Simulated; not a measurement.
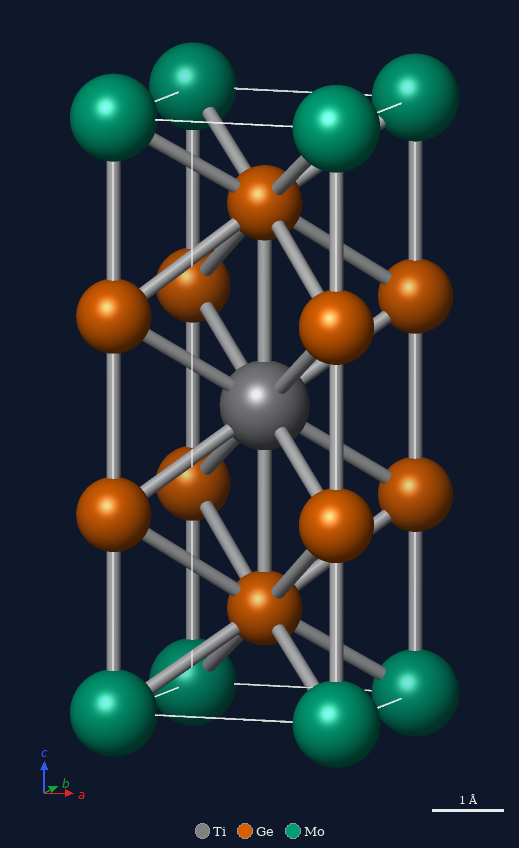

Shown here is a ball-and-stick view of the crystal, taken slightly off an axis. One conventional unit cell is framed, with atoms on its boundary repeated. Cell: a = 3.34 Å, b = 3.34 Å, c = 8.50 Å, α = 90.00°, β = 90.00°, γ = 90.00°.

The cell started as a structure type filled with these elements by a generator (whether the compound takes this form wasn't checked). Earlier steps of the study, as a rule a relaxation of our own, may have changed the cell and positions, so they can lie some per cent off the listed ones. It was run through an electronic-structure code as a DFT input.

**Caption:**

This is TiGe₄Mo. It is primitive tetragonal, space group P4/mmm (No. 123). Cell content 1 Ti, 4 Ge, 1 Mo; Z = 1. The coordination, counted out to bonding distance, is Ti 10, Ge 10 and Mo 10. Not all metal-metal contacts are counted.

Run with DFT PBE, scalar-relativistic, plane waves, PAW and these settings: 420 eV cutoff, k-grid 12×12×6, Gaussian smearing of 0.1 eV, no spin polarisation.

**How large a gap does the method give, if there is one?**

A metal: bands cross the Fermi level.

**Predict the Bader charges.**

Ti +1.14 e; Ge -0.51 to -0.23 e; Mo +0.34 e.

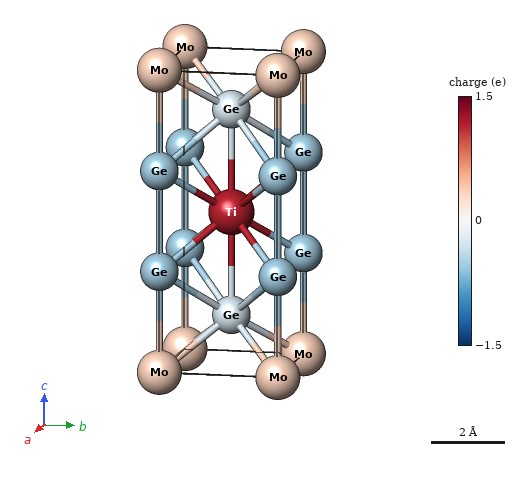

The atoms coloured by those charges. The run's cell of 6 atoms is drawn.

**Is this an equilibrium geometry for the method given?**

Yes. All forces vanish to within 0.01 eV/Å. The pressure is 0.0 GPa, close to zero.

Cost: the PBE single point behind this (6 atoms in its input) took 3.5 min (wall time) on one thread of Arm Neoverse N1, with a peak memory of 0.85 GiB. Launch command: `dft run input.yaml --threads 1 --pin off --max-ram 2560MiB --backend cpu --events-out ev --progress --plain --runs-dir out`. The host was shared, so the time is rough. The program was a development build.
